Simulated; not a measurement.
# Atomic motion in the optical modes of C₃N₄

C₃N₄ in the cubic space group P4̄3m. The arrows show how the atoms move in three of the vibrations at the zone centre; half a period later all arrows turn round. Modes computed with PBEsol by linear response (a plane-wave cutoff of 420 eV and 8 × 8 × 8 k-points), at the computed lattice constants.

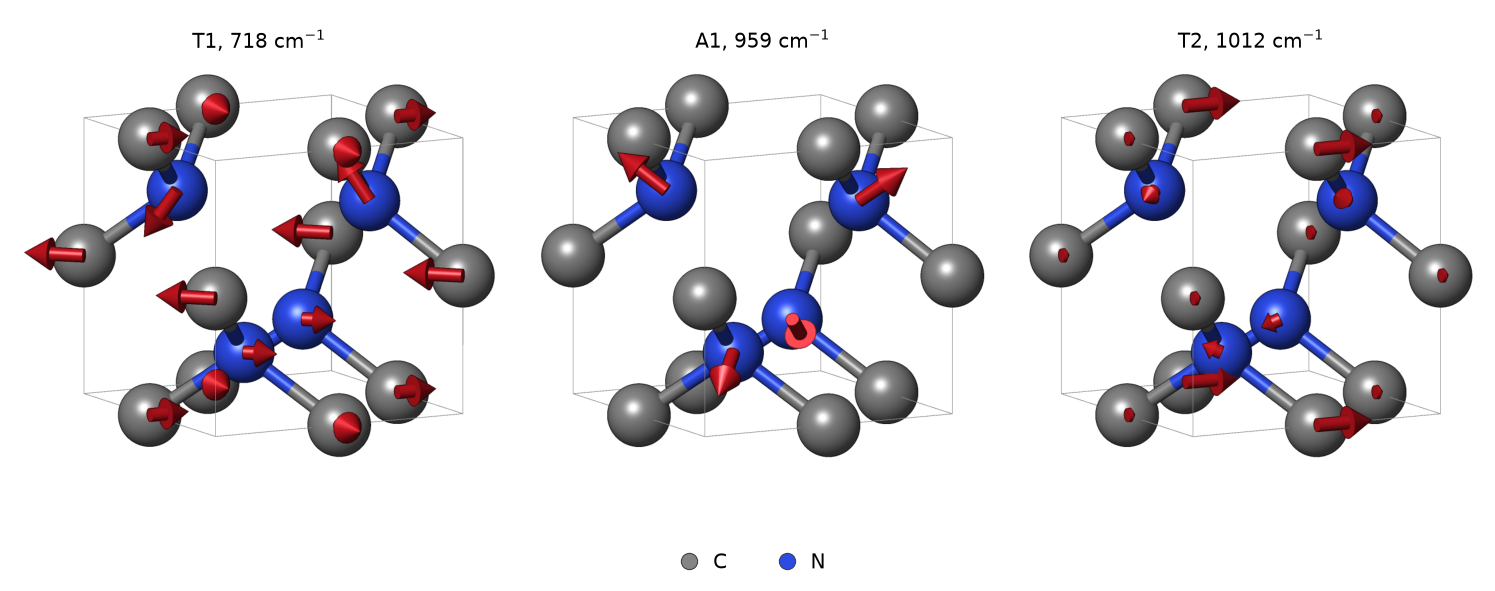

The T1 mode at 718 cm⁻¹ is threefold, so the motion can also point elsewhere; in it N has 59 % of the kinetic energy. The A1 mode at 959 cm⁻¹: the C atoms stay at rest and the N atoms move. It is seen in Raman scattering. The T2 mode at 1012 cm⁻¹ is threefold, so the motion can also point elsewhere; in it C has 66 % of the kinetic energy. It is active in infrared absorption and Raman scattering. The electric field that a polar vibration sets up near the zone centre splits off a longitudinal mode at a higher frequency, which isn't drawn here.

The run says nothing on whether this crystal structure is the stable one.

The run (DFPT phonons and Raman tensors, PBEsol, C3N4, 7 atoms, k-mesh 8×8×8, cutoff 420 eV) took 6.2 min on 4 threads of Arm Neoverse N1, overloaded host.
